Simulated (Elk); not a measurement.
# Magnetic state of TbCuGe from several starts, part 2 of 2

Wanted: the moments of TbCuGe and the energy of each order that was tried.

Elk 11.2.3 (patched build); PBE with U = 6.00 eV on Tb f; all-electron APW+lo, Dirac cores, scalar-relativistic bands.

So far. Step 2 (Start 1: ferro ++): After 61 cycles the largest moment stands at 6.08 μB.

### 3. Start 2: antiferro +-

Reversing part of the moments tests the sign of the couplings between them.

elk.in

```
tasks
  0

xctype
  20

rgkmax
  7.0

nempty
  8

swidth
  0.001837

reducebf
  0.6

epsengy
  1e-05

maxscl
  100

lmaxi
  3

spinpol
  .true.

sppath
  './'

avec
  7.97406811642 0.00000000000 0.00000000000
  -3.98703405821 6.90574556029 0.00000000000
  0.00000000000 0.00000000000 13.96236647718

atoms
  3
  'Tb.in'
  2
  0.0000000000 0.0000000000 0.7521788300   0.000000 0.000000 -0.500000
  0.0000000000 0.0000000000 0.2521788300   0.000000 0.000000 0.500000
  'Cu.in'
  2
  0.6666666700 0.3333333300 0.5259931400   0.000000 0.000000 0.000000
  0.3333333300 0.6666666700 0.0259931400   0.000000 0.000000 0.000000
  'Ge.in'
  2
  0.3333333300 0.6666666700 0.4823270300   0.000000 0.000000 0.000000
  0.6666666700 0.3333333300 0.9823270300   0.000000 0.000000 0.000000

ngridk
  12 12 6

dft+u
  1 1
  1 3 0.220496 0.000000
```

The run is started by

```
$ OMP_NUM_THREADS=8 elk
```

Numbers of over 12 decimals in the logs are rounded to 6 here.

Log:

```text
Warning(init1): few empty states an atom for a second variation :    8.000000000
 they are its basis, with spin, DFT+U, afieldc (12 by default), in Hartree-Fock and RDMFT; 30 and more for pressures
Warning(gndstate): core states of species 2 leak from the muffin-tin :   0.2794533487E-03
Warning(gndstate): core states of species 3 leak from the muffin-tin :   0.6054208318E-03
Warning(gndstate): forces or DFT+U at lmaxo under 8 : 6
  [figures from our tests cut]: type lmaxo 8 and lmaxapw 10

--- INFO.OUT ---
┌─────────────────────────┐
│ Elk code version 11.2.3 │
└─────────────────────────┘

All units are atomic (Hartree, Bohr, etc.)

┌─────────────────────────────────────────────────┐
│ Ground-state run starting from atomic densities │
└─────────────────────────────────────────────────┘

Lattice vectors :
   7.974068116       0.000000000       0.000000000
  -3.987034058       6.905745560       0.000000000
   0.000000000       0.000000000       13.96236648

Species : 1 (Tb)
 parameters loaded from : Tb.in
 name : terbium
 nuclear charge    :   -65.00000000
 electronic charge :    65.00000000
 atomic mass :    289703.1725
 muffin-tin radius :    2.800000000
 number of radial points in muffin-tin :   1393
 inner part over the whole radius :   0.9970743041E-02
 number on inner part of muffin-tin    :    998
 approximate nuclear radius :   0.9652345198E-04
 number of mesh points to nuclear radius :    512
 atomic positions (lattice), magnetic fields (Cartesian) :
  1 :   0.00000000  0.00000000  0.00000000    0.00000000  0.00000000 -0.50000000
  2 :   0.00000000  0.00000000  0.50000000    0.00000000  0.00000000  0.50000000

Species : 2 (Cu)
 parameters loaded from : Cu.in
 name : copper
 nuclear charge    :   -29.00000000
 electronic charge :    29.00000000
 atomic mass :    115837.2717
 muffin-tin radius :    2.297012387
 number of radial points in muffin-tin :    993
 inner part over the whole radius :   0.9864895178E-02
 number on inner part of muffin-tin    :    700
 approximate nuclear radius :   0.7406004541E-04
 number of mesh points to nuclear radius :    337
 atomic positions (lattice), magnetic fields (Cartesian) :
  1 :   0.66666667  0.33333333  0.77381431    0.00000000  0.00000000  0.00000000
  2 :   0.33333333  0.66666667  0.27381431    0.00000000  0.00000000  0.00000000

Species : 3 (Ge)
 parameters loaded from : Ge.in
 name : germanium
 nuclear charge    :   -32.00000000
 electronic charge :    32.00000000
 atomic mass :    132414.6196
 muffin-tin radius :    2.297012387
 number of radial points in muffin-tin :    993
 inner part over the whole radius :   0.9877480862E-02
 number on inner part of muffin-tin    :    701
 approximate nuclear radius :   0.7637961215E-04
 number of mesh points to nuclear radius :    341
 atomic positions (lattice), magnetic fields (Cartesian) :
  1 :   0.33333333  0.66666667  0.73014820    0.00000000  0.00000000  0.00000000
  2 :   0.66666667  0.33333333  0.23014820    0.00000000  0.00000000  0.00000000

Total number of atoms per unit cell :    6
Total muffin-tin volume :    386.9712989
 ratio of muffin-tin to unit cell volume :   0.5033026398

Spin treatment :
 spin-polarised
 global magnetic field (Cartesian) :    0.000000000       0.000000000       0.000000000
 collinear magnetisation in z-direction

Number of Bravais lattice symmetries :   24
Number of crystal symmetries         :   12
Crystal has no inversion symmetry
Complex Hermitian eigensolver will be used

k-point grid :     12    12     6
k-point offset :    0.000000000       0.000000000       0.000000000
k-point set is reduced with full crystal symmetry group
Total number of k-points :      114

Muffin-tin radius times maximum |G+k| :    7.000000000
 using average radius
Maximum |G+k| for APW functions       :    2.840131138
Maximum (1/2)|G+k|²                   :    4.033172442
Maximum |G| for potential and density :    12.00000000
Constant for pseudocharge density :    8
 order of it for each species :   15  15  15
 order of it for pair densities of each species (exact exchange by exxq0 0: 15) :   13   8   8
Radial integration step length :    1

G-vector grid sizes :     32    32    54
Number of G-vectors :    22481

Maximum angular momentum used for
 APW functions            :    8
 outer part of muffin-tin :    6
 inner part of muffin-tin :    3

Number of empty states         :     48
Total number of valence states :    198
Total number of core states    :    152

Third-order local-orbitals added for an l without core states : T
Total number of local-orbitals :    152

Exchange-correlation functional :     20     0     0
 Perdew-Burke-Ernzerhof, Phys. Rev. Lett. 77, 3865 (1996)
 gradient requirement :    1
 generalised gradient approximation (GGA)

DFT+U calculation
 fully localised limit (FLL)
 see Phys. Rev. B 52, R5467 (1995)
 species : 1 (Tb), l = 3, U =   0.22049600, J =   0.00000000

Smearing type :    3
 Fermi-Dirac
Smearing width :   0.1837000000E-02
Effective electronic temperature (K) :    580.0787206

Mixing type :    3
 Broyden mixing, J. Phys. A: Math. Gen. 17, L317 (1984)

Kohn-Sham potential initialised from atomic data

┌──────────────────────────────┐
│ Self-consistent loop started │
└──────────────────────────────┘

┌─────────────────┐
│ Loop number : 1 │
└─────────────────┘

Energies :
 Fermi                       :     0.230560
 sum of occupied eigenvalues :     -18716.554190823
 electron kinetic            :      33184.682358555
 core electron kinetic       :      32111.990011426
 Coulomb                     :     -63325.572267190
 Coulomb potential           :     -51083.670727509
 nuclear-nuclear             :     -3260.8891286174
 electron-nuclear            :     -69122.227265031
 Hartree                     :      9057.5441264581
 Madelung                    :     -37783.736903435
 xc potential                :     -816.45838469783
 xc effective B-field        :     -1.208669
 external B-field            :      0.000000
 exchange                    :     -789.09347613547
 correlation                 :     -13.350600093793
 DFT+U                       :      1.405440
 electron entropic           :    -0.14794575713468E-02
 total energy                :     -30941.930024048
 (external B-field energy excluded from total)

Density of states at Fermi energy :    128.7728996
 (states/Hartree/unit cell)

Estimated indirect band gap :   0.4407184268E-03
 from k-point 71 to k-point 85
Estimated direct band gap   :   0.1054969301E-02
 at k-point 49

Charges :
 core                        :    152.0000000
 valence                     :    100.0000000
 interstitial                :    11.10937061
 muffin-tins (core leakage)
  species : 1 (Tb)
   atom 1                    :    61.92292401     (  0.8595027921E-05)
   atom 2                    :    61.92292401     (  0.8595027921E-05)
  species : 2 (Cu)
   atom 1                    :    27.67525212     (  0.3151544712E-03)
   atom 2                    :    27.67525212     (  0.3151544712E-03)
  species : 3 (Ge)
   atom 1                    :    30.84713857     (  0.6209357499E-03)
   atom 2                    :    30.84713857     (  0.6209357499E-03)
 total in muffin-tins        :    240.8906294
 total calculated charge     :    251.9967854
 total charge                :    252.0000000
 error                       :   0.3214629792E-02

Moments :
 interstitial                :  -0.9888912018E-16
 muffin-tins
  species : 1 (Tb)
   atom 1                    :    6.778156023
   atom 2                    :   -6.778156023
  species : 2 (Cu)
   atom 1                    :  -0.6989300689E-02
   atom 2                    :   0.6989300689E-02
  species : 3 (Ge)
   atom 1                    :  -0.9167119059E-03
   atom 2                    :   0.9167119059E-03
 total in muffin-tins        :   0.3552713679E-14
 total moment                :   0.3453824559E-14

[... earlier loops left out ...]

┌──────────────────┐
│ Loop number : 27 │
└──────────────────┘

Energies :
 Fermi                       :     0.284599
 sum of occupied eigenvalues :     -18727.881161835
 electron kinetic            :      33286.466065145
 core electron kinetic       :      32117.208772891
 Coulomb                     :     -63425.068383004
 Coulomb potential           :     -50957.981224484
 nuclear-nuclear             :     -3260.8891286174
 electron-nuclear            :     -69446.565762589
 Hartree                     :      9282.3865082027
 Madelung                    :     -37946.077770762
 xc potential                :     -1055.2737744088
 xc effective B-field        :     -1.092228
 external B-field            :      0.000000
 exchange                    :     -796.25832496547
 correlation                 :     -13.421177593743
 DFT+U                       :      1.751470
 electron entropic           :    -0.33929522065520E-03
 total energy                :     -30946.530690173
 (external B-field energy excluded from total)

Density of states at Fermi energy :    28.98155252
 (states/Hartree/unit cell)

Estimated indirect band gap :   0.4950313973E-04
 from k-point 24 to k-point 100
Estimated direct band gap   :   0.3580624227E-03
 at k-point 24

Charges :
 core                        :    152.0000000
 valence                     :    100.0000000
 interstitial                :    8.913004552
 muffin-tins (core leakage)
  species : 1 (Tb)
   atom 1                    :    63.08381195     (  0.6338135911E-05)
   atom 2                    :    63.08381195     (  0.6338135911E-05)
  species : 2 (Cu)
   atom 1                    :    28.05871792     (  0.2794533487E-03)
   atom 2                    :    28.05871792     (  0.2794533487E-03)
  species : 3 (Ge)
   atom 1                    :    30.40096785     (  0.6054208318E-03)
   atom 2                    :    30.40096785     (  0.6054208318E-03)
 total in muffin-tins        :    243.0869954
 total calculated charge     :    251.9972993
 total charge                :    252.0000000
 error                       :   0.2700721258E-02

Moments :
 interstitial                :  -0.2029696671E-15
 muffin-tins
  species : 1 (Tb)
   atom 1                    :    6.098811052
   atom 2                    :   -6.098811052
  species : 2 (Cu)
   atom 1                    :   0.6015577020E-02
   atom 2                    :  -0.6015577020E-02
  species : 3 (Ge)
   atom 1                    :   0.8460366313E-04
   atom 2                    :  -0.8460366313E-04
 total in muffin-tins        :   0.8900080109E-15
 total moment                :   0.6870383438E-15

┌──────────────────────────────┐
│ Self-consistent loop stopped │
└──────────────────────────────┘

Warning : core states of species 2 leak from the muffin-tin :   0.2794533487E-03

Warning : core states of species 3 leak from the muffin-tin :   0.6054208318E-03

Warning : forces or DFT+U at lmaxo under 8 : 6

Wrote STATE.OUT
```

The job ended after 23 min (8 threads of Arm Neoverse V2, shared host; peak memory 1.5 GiB; 2.6 h of CPU time).

Spin moment in the muffin-tin sphere by atom:

| atom | spin moment in the muffin-tin sphere (μB) |
| --- | --- |
| Tb1 | 6.10 |
| Tb2 | -6.10 |
| Cu3 | 0.01 |
| Cu4 | -0.01 |
| Ge5 | 0.00 |
| Ge6 | 0.00 |

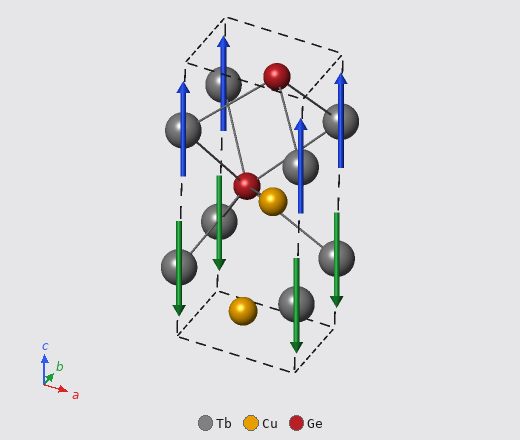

Spin moment in the muffin-tin sphere as arrows, the longest 6.10 μB. Up and down stand for the sign. Arrows give size and sign along the axis of quantisation, drawn up and down the page. The two directions have two colours. Bonds to atoms that aren't drawn are left out. Some periodic images of atoms are drawn too.

This step gave:

```
density of states at the Fermi level : 1.065 states/eV/cell
moment between the spheres           : 0 μB
magnetization                        : 0 μB
final state                          : antiferromagnetic
```

It lies 15.0 meV a seeded atom under the first start, and its largest moment is 6.10 μB against 6.08 μB.

### 4. Order 3, typed as no spin polarisation

This run holds no moments, which gives a state to set the others against.

Changes to elk.in since step 3:

```diff
@@ -15,5 +15,2 @@
 
-reducebf
-  0.6
-
 epsengy
@@ -26,5 +23,2 @@
   3
-
-spinpol
-  .true.
 
@@ -42,4 +36,4 @@
   2
-  0.0000000000 0.0000000000 0.7521788300   0.000000 0.000000 -0.500000
-  0.0000000000 0.0000000000 0.2521788300   0.000000 0.000000 0.500000
+  0.0000000000 0.0000000000 0.7521788300   0.000000 0.000000 0.000000
+  0.0000000000 0.0000000000 0.2521788300   0.000000 0.000000 0.000000
   'Cu.in'
```

The run is started by

```
$ OMP_NUM_THREADS=8 elk
```

Log:

```text
Warning(init1): few empty states an atom for a second variation :    8.000000000
 they are its basis, with spin, DFT+U, afieldc (12 by default), in Hartree-Fock and RDMFT; 30 and more for pressures
Warning(gndstate): failed to reach self-consistency after 100 loops
Warning(gndstate): core states of species 2 leak from the muffin-tin :   0.2740027917E-03
Warning(gndstate): core states of species 3 leak from the muffin-tin :   0.6035901434E-03
Warning(gndstate): forces or DFT+U at lmaxo under 8 : 6
[...]
species : 3 (Ge)
   atom 1                    :    29.98600888     (  0.6035901434E-03)
   atom 2                    :    29.98600888     (  0.6035901434E-03)
 total in muffin-tins        :    244.8393476
 total calculated charge     :    251.9975396
 total charge                :    252.0000000
[...]
┌──────────────────────────────┐
│ Self-consistent loop stopped │
└──────────────────────────────┘

Warning : core states of species 2 leak from the muffin-tin :   0.2740027917E-03

Warning : core states of species 3 leak from the muffin-tin :   0.6035901434E-03

Warning : forces or DFT+U at lmaxo under 8 : 6

Wrote STATE.OUT

[key lines of the parts left out:]
total energy                :     -30966.473898364
```

The job ended after 27 min (8 threads; peak memory 0.91 GiB).

No converged result was reached; the numbers in the log don't describe the system.

The energy still jumps by eV from cycle to cycle: the cycles are not settling, and other mixing or another start is needed.

After 100 loops the RMS change of the potential stands at 1e+00 Ha, and it does not fall steadily.

### 5. The states side by side

These are free energies at a smearing of 0.05 eV, so its entropy term is in the differences. They are divided by the number of seeded atoms, so that cells of unlike size compare.

Orders:

| start | final state | typed order kept | energy over the lowest (meV a seeded atom) | largest sphere moment (μB) | net moment (μB a primitive cell) | DOS at the Fermi level (states/eV a primitive cell) | mesh matched | CPU time (s) |
| --- | --- | --- | --- | --- | --- | --- | --- | --- |
| ferro ++ | ferromagnetic | yes | 14.96 | 6.082 | 12.15 | 1.34 | yes | 20396 |
| antiferro +- | antiferromagnetic | yes | 0 | 6.099 | 0 | 1.065 | yes | 9390 |

### 6. Outcome

```
lowest state found  : antiferromagnetic (typed antiferro +-)
largest site moment : 6.10 μB
next state          : ferromagnetic, 15.0 meV a seeded atom higher
```

**Reading.** The lowest state found is antiferromagnetic, reached from the start antiferro +-, with moments up to 6.10 μB. The next state costs 15 meV a seeded atom. 1 start gave no converged result and is missing from the ranking; the run without spin is the one. This is the lowest of 2 finished starts, no proof of the ground state. Open f shells have many stationary orbital fillings, so the state need not be the lowest, and spin-only moments miss the orbital part.

[Logs and program files are shortened in this print: banners, set-up blocks, solver, clock and traceback lines can be left out without a mark of their own.]

[Logs are printed without paths, hosts, clocks, repeated set-up lines and the standing remarks that a program may print on its own settings, such as how far it seeks lower states.]

[Hosts, paths, dates, database ids (printed as entryN), source tags and the programs' standing remarks are cut or masked in the printed files.]

[Where a cell is said to come from a database of computed structures, the database is the Materials Project.]
